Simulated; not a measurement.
**AlN (P6_3mc): Ag_Al, q = +1**

Wanted: the geometry of Ag_Al at charge +1 in AlN (P6_3mc), and the states that it brings. We take a cell of 72 host atoms with 1 Al taken out and 1 Ag put in.

Calculated with an electronic-structure code; plane-wave PAW DFT, r2SCAN; relaxation and single points of a defect supercell at fixed charge in a uniform background.

## 1. The starting structure

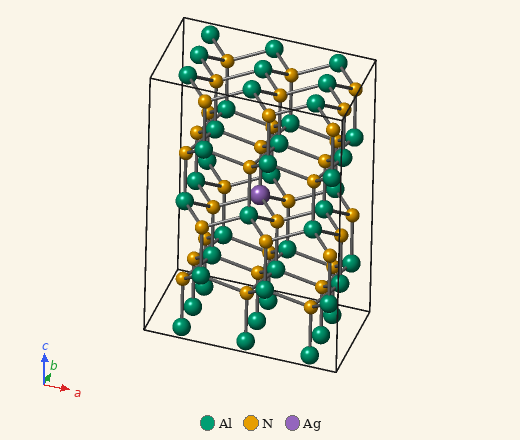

Start, viewed slightly off an axis; aluminium teal, nitrogen orange, silver purple. Some periodic images of atoms are drawn too.

The cell holds 72 atoms: 35 Al, 36 N and 1 Ag. Its edges and angles: a = 9.320 Å, b = 9.320 Å, c = 9.956 Å, α = 90.0°, β = 90.0°, γ = 120.0°. It derives from AlN (space group P6_3mc). Nearest the centre at fractional (0.444, 0.556, 0.500): Ag34 at 0.00 Å, N11 at 1.89 Å, N43 at 1.89 Å, N35 at 1.89 Å, N40 at 1.90 Å, Al9 at 3.07 Å, Al13 at 3.07 Å, Al41 at 3.07 Å. The cell carries charge +1.

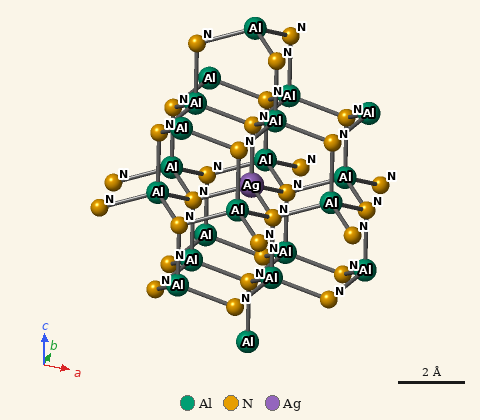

The atoms within 5 Å of the centre.

Structure file:

```xyz
72
Lattice="9.3196 0.0000 0.0000 -4.6598 8.0710 0.0000 0.0000 0.0000 9.9565" Properties=species:S:1:pos:R:3 pbc="T T T"
Al    1.5533    0.8968    2.4852
Al    0.0000    1.7936    4.9743
N     1.5533    0.8968    4.3848
N     0.0000    1.7936    1.8957
Al    1.5533    0.8968    7.4634
Al    0.0000    1.7936    9.9525
N     1.5533    0.8968    9.3631
N     0.0000    1.7936    6.8739
Al    0.0000    3.5871    2.4852
Al   -1.5533    4.4839    4.9743
N     0.0000    3.5871    4.3848
N    -1.5533    4.4839    1.8957
Al    0.0000    3.5871    7.4634
Al   -1.5533    4.4839    9.9525
N     0.0000    3.5871    9.3631
N    -1.5533    4.4839    6.8739
Al   -1.5533    6.2774    2.4852
Al   -3.1065    7.1742    4.9743
N    -1.5533    6.2774    4.3848
N    -3.1065    7.1742    1.8957
Al   -1.5533    6.2774    7.4634
Al   -3.1065    7.1742    9.9525
N    -1.5533    6.2774    9.3631
N    -3.1065    7.1742    6.8739
Al    4.6598    0.8968    2.4852
Al    3.1065    1.7936    4.9743
N     4.6598    0.8968    4.3848
N     3.1065    1.7936    1.8957
Al    4.6598    0.8968    7.4634
Al    3.1065    1.7936    9.9525
N     4.6598    0.8968    9.3631
N     3.1065    1.7936    6.8739
Al    3.1065    3.5871    2.4852
Ag    1.5533    4.4839    4.9743
N     3.1065    3.5871    4.3848
N     1.5533    4.4839    1.8957
Al    3.1065    3.5871    7.4634
Al    1.5533    4.4839    9.9525
N     3.1065    3.5871    9.3631
N     1.5533    4.4839    6.8739
Al    1.5533    6.2774    2.4852
Al    0.0000    7.1742    4.9743
N     1.5533    6.2774    4.3848
N     0.0000    7.1742    1.8957
Al    1.5533    6.2774    7.4634
Al    0.0000    7.1742    9.9525
N     1.5533    6.2774    9.3631
N     0.0000    7.1742    6.8739
Al    7.7663    0.8968    2.4852
Al    6.2130    1.7936    4.9743
N     7.7663    0.8968    4.3848
N     6.2130    1.7936    1.8957
Al    7.7663    0.8968    7.4634
Al    6.2130    1.7936    9.9525
N     7.7663    0.8968    9.3631
N     6.2130    1.7936    6.8739
Al    6.2130    3.5871    2.4852
Al    4.6598    4.4839    4.9743
N     6.2130    3.5871    4.3848
N     4.6598    4.4839    1.8957
Al    6.2130    3.5871    7.4634
Al    4.6598    4.4839    9.9525
N     6.2130    3.5871    9.3631
N     4.6598    4.4839    6.8739
Al    4.6598    6.2774    2.4852
Al    3.1065    7.1742    4.9743
N     4.6598    6.2774    4.3848
N     3.1065    7.1742    1.8957
Al    4.6598    6.2774    7.4634
Al    3.1065    7.1742    9.9525
N     4.6598    6.2774    9.3631
N     3.1065    7.1742    6.8739
```

Known beforehand: the electronic dielectric constant, (4.49, 4.49, 4.72), and the static one, (8.15, 8.15, 9.65), computed on the host (DFPT, PBEsol, on the r2SCAN cell), and a cell off the functional's own equilibrium shifts the ionic part.

The cell's shortest repeat is 9.3 Å.

Spin is on, and the cell's moment is fixed at 3 μB.

## 2. Geometry, r2SCAN

Random displacements of about 0.05 Å break the site symmetry at the start, so that the relaxation can reach a distorted minimum if there is one. Forces are taken at one point at (¼, ¼, ¼). The cell holds 1 electron fewer than the neutral one, with a uniform background that keeps it neutral on the whole. The moment is locked at 3 μB to get this spin state; other moments, where tried, are runs of their own.

The input, qp1_M3.relax/input.yaml:

```yaml
crystal:
  lattice:
    - [9.31956554, 9.0e-08, 0.0]
    - [-4.65978284, 8.07098046, 0.0]
    - [0.0, 0.0, 9.95647772]
  atoms:
    - { symbol: Al, position: [0.22222222, 0.11111111, 0.24960167] }
    - { symbol: Al, position: [0.11111111, 0.22222222, 0.49960167] }
    - { symbol: "N", position: [0.22222222, 0.11111111, 0.44039833] }
    - { symbol: "N", position: [0.11111111, 0.22222222, 0.19039833] }
    - { symbol: Al, position: [0.22222222, 0.11111111, 0.74960167] }
    - { symbol: Al, position: [0.11111111, 0.22222222, 0.99960167] }
    - { symbol: "N", position: [0.22222222, 0.11111111, 0.94039833] }
    - { symbol: "N", position: [0.11111111, 0.22222222, 0.69039833] }
    - { symbol: Al, position: [0.22222222, 0.44444444, 0.24960167] }
    - { symbol: Al, position: [0.11111111, 0.55555556, 0.49960167] }
    - { symbol: "N", position: [0.22222222, 0.44444444, 0.44039833] }
    - { symbol: "N", position: [0.11111111, 0.55555556, 0.19039833] }
    - { symbol: Al, position: [0.22222222, 0.44444444, 0.74960167] }
    - { symbol: Al, position: [0.11111111, 0.55555556, 0.99960167] }
    - { symbol: "N", position: [0.22222222, 0.44444444, 0.94039833] }
    - { symbol: "N", position: [0.11111111, 0.55555556, 0.69039833] }
    - { symbol: Al, position: [0.22222222, 0.77777778, 0.24960167] }
    - { symbol: Al, position: [0.11111111, 0.88888889, 0.49960167] }
    - { symbol: "N", position: [0.22222222, 0.77777778, 0.44039833] }
    - { symbol: "N", position: [0.11111111, 0.88888889, 0.19039833] }
    - { symbol: Al, position: [0.22222222, 0.77777778, 0.74960167] }
    - { symbol: Al, position: [0.11111111, 0.88888889, 0.99960167] }
    - { symbol: "N", position: [0.22222222, 0.77777778, 0.94039833] }
    - { symbol: "N", position: [0.11111111, 0.88888889, 0.69039833] }
    - { symbol: Al, position: [0.55555556, 0.11111111, 0.24960167] }
    - { symbol: Al, position: [0.44444444, 0.22222222, 0.49960167] }
    - { symbol: "N", position: [0.55555556, 0.11111111, 0.44039833] }
    - { symbol: "N", position: [0.44444444, 0.22222222, 0.19039833] }
    - { symbol: Al, position: [0.55555556, 0.11111111, 0.74960167] }
    - { symbol: Al, position: [0.44444444, 0.22222222, 0.99960167] }
    - { symbol: "N", position: [0.55555556, 0.11111111, 0.94039833] }
    - { symbol: "N", position: [0.44444444, 0.22222222, 0.69039833] }
    - { symbol: Al, position: [0.55555556, 0.44444444, 0.24960167] }
    - { symbol: Ag, position: [0.44444444, 0.55555556, 0.49960167] }
    - { symbol: "N", position: [0.55555556, 0.44444444, 0.44039833] }
    - { symbol: "N", position: [0.44444444, 0.55555556, 0.19039833] }
    - { symbol: Al, position: [0.55555556, 0.44444444, 0.74960167] }
    - { symbol: Al, position: [0.44444444, 0.55555556, 0.99960167] }
    - { symbol: "N", position: [0.55555556, 0.44444444, 0.94039833] }
    - { symbol: "N", position: [0.44444444, 0.55555556, 0.69039833] }
    - { symbol: Al, position: [0.55555556, 0.77777778, 0.24960167] }
    - { symbol: Al, position: [0.44444444, 0.88888889, 0.49960167] }
    - { symbol: "N", position: [0.55555556, 0.77777778, 0.44039833] }
    - { symbol: "N", position: [0.44444444, 0.88888889, 0.19039833] }
    - { symbol: Al, position: [0.55555556, 0.77777778, 0.74960167] }
    - { symbol: Al, position: [0.44444444, 0.88888889, 0.99960167] }
    - { symbol: "N", position: [0.55555556, 0.77777778, 0.94039833] }
    - { symbol: "N", position: [0.44444444, 0.88888889, 0.69039833] }
    - { symbol: Al, position: [0.88888889, 0.11111111, 0.24960167] }
    - { symbol: Al, position: [0.77777778, 0.22222222, 0.49960167] }
    - { symbol: "N", position: [0.88888889, 0.11111111, 0.44039833] }
    - { symbol: "N", position: [0.77777778, 0.22222222, 0.19039833] }
    - { symbol: Al, position: [0.88888889, 0.11111111, 0.74960167] }
    - { symbol: Al, position: [0.77777778, 0.22222222, 0.99960167] }
    - { symbol: "N", position: [0.88888889, 0.11111111, 0.94039833] }
    - { symbol: "N", position: [0.77777778, 0.22222222, 0.69039833] }
    - { symbol: Al, position: [0.88888889, 0.44444444, 0.24960167] }
    - { symbol: Al, position: [0.77777778, 0.55555556, 0.49960167] }
    - { symbol: "N", position: [0.88888889, 0.44444444, 0.44039833] }
    - { symbol: "N", position: [0.77777778, 0.55555556, 0.19039833] }
    - { symbol: Al, position: [0.88888889, 0.44444444, 0.74960167] }
    - { symbol: Al, position: [0.77777778, 0.55555556, 0.99960167] }
    - { symbol: "N", position: [0.88888889, 0.44444444, 0.94039833] }
    - { symbol: "N", position: [0.77777778, 0.55555556, 0.69039833] }
    - { symbol: Al, position: [0.88888889, 0.77777778, 0.24960167] }
    - { symbol: Al, position: [0.77777778, 0.88888889, 0.49960167] }
    - { symbol: "N", position: [0.88888889, 0.77777778, 0.44039833] }
    - { symbol: "N", position: [0.77777778, 0.88888889, 0.19039833] }
    - { symbol: Al, position: [0.88888889, 0.77777778, 0.74960167] }
    - { symbol: Al, position: [0.77777778, 0.88888889, 0.99960167] }
    - { symbol: "N", position: [0.88888889, 0.77777778, 0.94039833] }
    - { symbol: "N", position: [0.77777778, 0.88888889, 0.69039833] }
  host:
    repeats: [3, 3, 2]
    atoms:
      - { symbol: Al, position: [0.66666667, 0.33333333, 0.49920333] }
      - { symbol: Al, position: [0.33333333, 0.66666667, 0.99920333] }
      - { symbol: "N", position: [0.66666667, 0.33333333, 0.88079667] }
      - { symbol: "N", position: [0.33333333, 0.66666667, 0.38079667] }
total_charge: 1
basis:
  ecutwfc: 500
  xc_grid: 2
hamiltonian:
  xc: r2scan
  pseudopotentials: { kind: paw, paw: { folder: soft_1 } }
kpoints:
  mp_grid: { grid: [1, 1, 1], shift: [0.25, 0.25, 0.25] }
magnetization:
  spin_polarized: true
  initial_magnetization: 3
  spin_locking: { lock_magnetization: hard }
scf:
  occupations: { method: fixed }
  max_iter: 60
output:
  forces: true
  charged_corrections:
    epsilon: [4.49, 4.49, 4.72]
    static_epsilon: [8.15, 8.15, 9.65]
    defect_position: [0.444444, 0.555556, 0.499602]
relax:
  f_tol: 0.02
  max_steps: 80
  random_displacement: { amplitude: 0.05, seed: 8279 }
checkpoint:
  write: "../qp1_M3.relax.run"
  compress: false
  write_wavefunctions: true
  write_every: 100000
```

The run is started by

```console
dft run input.yaml --threads 4 --pin off --max-ram 15073MiB --backend cpu --events-out ev --progress --plain --runs-dir out
```

Numbers of over 12 decimals in the logs are rounded to 6 here.

What it wrote:

```text
[... repeated set-up lines and file paths are left out, and long positions are rounded to six places ...]
Warning: This run holds its total moment fixed (magnetization.spin_locking.lock_magnetization: hard) and mixes its density by anderson or broyden (scf.mixing.algorithm, typed or taken by auto). [...]
Engine: dft, aarch64-unknown-linux-gnu
Pseudopotentials: kind: paw
Pseudopotential: Al, paw, valence charge 3, recommended cutoff 500 eV (meta_gga), soft_1/Al.paw
Pseudopotential: N, paw, valence charge 5, recommended cutoff 500 eV (meta_gga), soft_1/N.paw
Pseudopotential: Ag, paw, valence charge 19, recommended cutoff 500 eV (meta_gga), soft_1/Ag.paw
Functional definition: r2SCAN
  parameter k0 = 0.174
  parameter k1 = 0.065
  parameter a1 = 4.9479
  exchange = r2scan_x(k0 = k0, k1 = k1, a1 = a1)
  correlation = r2scan_c
Crystal: 72 atoms, lattice volume = 748.907 Å³
Basis set: ecut = 500 eV, 18913 PW (Γ), exchange–correlation on 144×144×150 points (8 copies of the dense FFT grid, shifted against one another)
Bands: 225, of which v1, the nominal top of the filled ones, is band 152 counted from 1 (151 counted from 0)
Symmetry: 1 space group operations
k-points: 1
Non-local potential: Al, projectors of the file, l = 0: 2, l = 1: 2, l = 2: 1
Non-local potential: N, projectors of the file, l = 0: 2, l = 1: 2, l = 2: 1
Non-local potential: Ag, projectors of the file, l = 0: 3, l = 1: 2, l = 2: 2, l = 3: 1
PAW form: soft (Blöchl's): semilocal exchange-correlation on the pseudo side does not see the compensation charge
PAW frozen core: Al, regenerated for the run's functional (the file was generated under x = pbe(κ = 0.804, μ = 0.219515), c = pbe(β = 0.066725))
PAW frozen core: N, regenerated for the run's functional (the file was generated under x = pbe(κ = 0.804, μ = 0.219515), c = pbe(β = 0.066725))
PAW frozen core: Ag, regenerated for the run's functional (the file was generated under x = pbe(κ = 0.804, μ = 0.219515), c = pbe(β = 0.066725))
PAW one-centre angular grid: Al, 302 points (default); XC on 160 Gauss nodes
PAW one-centre angular grid: N, 302 points (default); XC on 160 Gauss nodes
PAW one-centre angular grid: Ag, 590 points (default); XC on 160 Gauss nodes
Initial density: superposition of atomic densities (chi_scale 0.1, normalization cell, long waves kept (reshape's long-wave potential 0.27 eV rms))
Starting moments: Σ|m| = 3 μB on 72 of 72 sites
Initial wavefunctions: pseudopotential atomic-orbital guess
Functional: x = r2scan, c = r2scan; τ floored in thin density (d = 2e-4 eV/Å³)
SCF iter   1: F=—  HF=-40522.409168 eV  |F-HF|=—  |Δ(HF+E_count)|=         —  Δρ=6.93e-2 (↑6.93e-2 ↓6.91e-2)  dr2=1.68e2  dr2_τ=4.93e0  dr2_m=1.32e0  M=3.000 μB ∫|m|=3.027 μB  β_m=1.20  ethr=3.10e-3  ⟨swp⟩=5.0  Hψ=1390  notcnv=0  defer=132
preconditioner: auto → Resta (q_TF=auto, 2.346 Å⁻¹)  ε∞=3.4  [insulator: Δε(μ)=0.927 eV  Ē_g=15.074 eV  n_scr=162 (ndim 8)  ℏωp=23.3 eV  f_vac=0.000  ε∞_Penn≈3.4]
spin=Collinear: Resta preconditioning applied to the charge; magnetization (m = ρ↑ − ρ↓) channel mixes plain (no charge-response kernel on spin).
SCF iter   2: F=—  HF=-40488.898739 eV  |F-HF|=—  |Δ(HF+E_count)|=    3.35e1  Δρ=3.56e-2 (↑3.56e-2 ↓3.54e-2)  dr2=4.57e1  dr2_τ=3.89e-1  dr2_m=9.76e-2  M=3.000 μB ∫|m|=3.117 μB  β_m=1.20  ethr=3.10e-3  ⟨swp⟩=3.0  Hψ=773  notcnv=0  defer=143  κ⁻¹=1.0e0(r=1)
SCF iter   3: F=—  HF=-40484.843763 eV  |F-HF|=—  |Δ(HF+E_count)|=    4.05e0  Δρ=1.82e-2 (↑1.82e-2 ↓1.78e-2)  dr2=6.10e0  dr2_τ=6.04e-2  dr2_m=7.16e-2  M=3.000 μB ∫|m|=3.143 μB  β_m=1.20  ethr=3.10e-3  ⟨swp⟩=2.5  Hψ=694  notcnv=0  defer=142  κ⁻¹=8.0e-2(r=2)
SCF iter   4: F=—  HF=-40485.507661 eV  |F-HF|=—  |Δ(HF+E_count)|=   6.64e-1  Δρ=1.21e-2 (↑1.21e-2 ↓1.21e-2)  dr2=2.23e0  dr2_τ=3.25e-2  dr2_m=3.45e-3  M=3.000 μB ∫|m|=3.153 μB  β_m=1.20  ethr=2.01e-3  ⟨swp⟩=2.0  Hψ=394  notcnv=0  defer=143  κ⁻¹=8.5e-3(r=3)
[...]
Magnetization: 3.0000 μB (153.0000 up, 150.0000 down)
Absolute magnetization: 3.1901 μB (∫|ρ↑−ρ↓|, with the PAW one-centre terms)
Spin contamination: 0.0170 ħ² per cell (⟨S²⟩ above its minimum at these occupations)
Per-site moments (μB) at R_I (Å): [(-1.1039437842881731e-5, 0.776466), (0.00138464, 0.769563), (0.00225483, 0.774100), [... 69 left out ...]
Free energy (F): -40489.514579 eV
Harris-Foulkes:  -40489.514579 eV  (|F-HF|=1.13e-8)
Internal energy: -40489.514579 eV  (E = F + TS)
E sigma→0 (E₀):  -40489.514579 eV
Fermi energy:    7.160546 (↑ 7.160546, ↓ 6.892941) eV
--- Per-component energies (eV) ---
  E_band       = 20.383124
  E_kinetic    = 6108.718060
  E_local      = -11669.300564  (includes V_loc(G=0)·N_el)
  E_nonlocal   = 1596.312855
  E_hartree    = 4781.300386
  E_xc         = -3572.368008
  E_vxc        = -4420.099651  (∫ρ·V_xc dr)
  E_paw        = -25279.098193  (= ΣΔE_a)
  E_vpaw       = -1398.206614  (= ΣTr[D̂ρ^β])
  E_aug_tail   = 0.000494  (compensation charges beyond the density's cutoff)
  E_vtau       = 240.358370  (kinetic-family band-sum trace: ∫τ·v_τ [+ j·A + Jᵃ·Aᵃ] dr)
  E_ewald      = -12451.402187
  E_core_change = -3.677422  (= ΣΔE_core)
  E_smearing   = -0.000000  (= −TS)
  E_closure    = -0.000000  (closes the sum)
  E_deformation_potential = 17.419118  (in the stress; not in F)
  Σ components = -40489.514579   (vs F -40489.514579, Δ=0.00e0)
--- Forces (eV/Å), atoms counted from 1 ---
  atom   1  Al     0.00012200     0.00014450     0.00031801
  atom   2  Al    -0.00105177     0.00370202    -0.00149330
  [... 6 atoms left out ...]
  atom   9  Al     0.00102324     0.00120570    -0.00310797
  [... 1 atom left out ...]
  atom  11  N     -0.00158946     0.00007014     0.00047828
  [... 1 atom left out ...]
  atom  13  Al    -0.00295231    -0.00145270     0.00179214
  [... 20 atoms left out ...]
  atom  34  Ag    -0.00018524     0.00016175     0.00261202
  atom  35  N      0.00120487    -0.00042324     0.00059742
  [... 1 atom left out ...]
  atom  37  Al     0.00275254    -0.00198021     0.00173232
  [... 2 atoms left out ...]
  atom  40  N      0.00013384    -0.00002343    -0.00214460
  atom  41  Al    -0.00046154    -0.00216940    -0.00214119
  [... 1 atom left out ...]
  atom  43  N     -0.00058285     0.00136496     0.00053439
  [... 1 atom left out ...]
  atom  45  Al    -0.00035243     0.00330891     0.00141259
  [... 27 atoms left out ...]
  max |Σ_I F_I| component: 3.12e-2 eV/Å
--- Charged-cell corrections in eV (Makov–Payne, q = +1.000 e, ε = [8.150, 8.150, 9.650]) ---
  F (periodic)     = -40489.514579  (uncorrected; the corrections below are reported, never added to it)
  E_corr1          = +0.262777  (monopole, q²α_M/2ε̄L, of the cell on which ε is isotropic)
  F Makov-Payne    = -40489.251802  (F + E_corr1; no measured alignment; for a localised charge, not one spread in a band: unchecked)
  no potential alignment in this run, which stands beside a crystal: run the host's input off dft write-host-input, and read the two finished runs by dft place-levels (neither reads a slab, a wire or a sheet, whose cell leaves a vacuum)
--- Band table (eV) ---
  k-point 0 ↑: bands = ["-87.4076", "-50.0223", "-50.0052", "-49.9453", [... 217 left out ...] "18.0717", "18.2060", "18.2483", "18.3221"]
  k-point 0 ↓: bands = ["-86.7676", "-49.3630", "-49.3611", "-49.3222", [... 217 left out ...] "18.1353", "18.2717", "18.3140", "18.3822"]
--- Relaxed structure (7 steps of the walk, 7 accepted, 0 SCFs on fresh bases) ---
  F+E_penalty+E_count = -40489.51457927 eV   max|allowed force component| = 4.364e-3 eV/Å
  atoms:
    - { symbol: Al, position: [0.222093, 0.111030, 0.249561] }
    - { symbol: Al, position: [0.107263, 0.217087, 0.501407] }
    [... 6 atoms left out ...]
    - { symbol: Al, position: [0.219951, 0.443690, 0.243062] }
    [... 1 atom left out ...]
    - { symbol: N, position: [0.197292, 0.433060, 0.432658] }
    [... 1 atom left out ...]
    - { symbol: Al, position: [0.216356, 0.441757, 0.754221] }
    [... 20 atoms left out ...]
    - { symbol: Ag, position: [0.445355, 0.554923, 0.499678] }
    - { symbol: N, position: [0.568762, 0.431448, 0.432382] }
    [... 1 atom left out ...]
    - { symbol: Al, position: [0.558455, 0.441670, 0.754414] }
    [... 2 atoms left out ...]
    - { symbol: N, position: [0.444552, 0.555506, 0.713139] }
    - { symbol: Al, position: [0.556632, 0.780385, 0.243073] }
    [... 1 atom left out ...]
    - { symbol: N, position: [0.567313, 0.803012, 0.432609] }
    [... 1 atom left out ...]
    - { symbol: Al, position: [0.558395, 0.783751, 0.754254] }
    [... 27 atoms left out ...]
[key lines of the parts left out:]
SCF converged after 2 iterations
```

Run time: 3.9 min. Hardware: 4 threads of Arm Neoverse V1, shared host; peak memory 2.8 GiB.

(Continued in part 2 of 2.)

[Logs are printed without paths, hosts, clocks, repeated set-up lines and the standing remarks that a program may print on its own settings, such as how far it seeks lower states.]

[Hosts, paths, dates, database ids (printed as entryN), source tags and the programs' standing remarks are cut or masked in the printed files.]

[A defect's name tells the site on which it was built; relaxed atoms can leave that site.]

[For some hosts the program warned that the k-mesh of the response run may be too coarse for force constants and the static dielectric constant; such warnings are not shown here.]
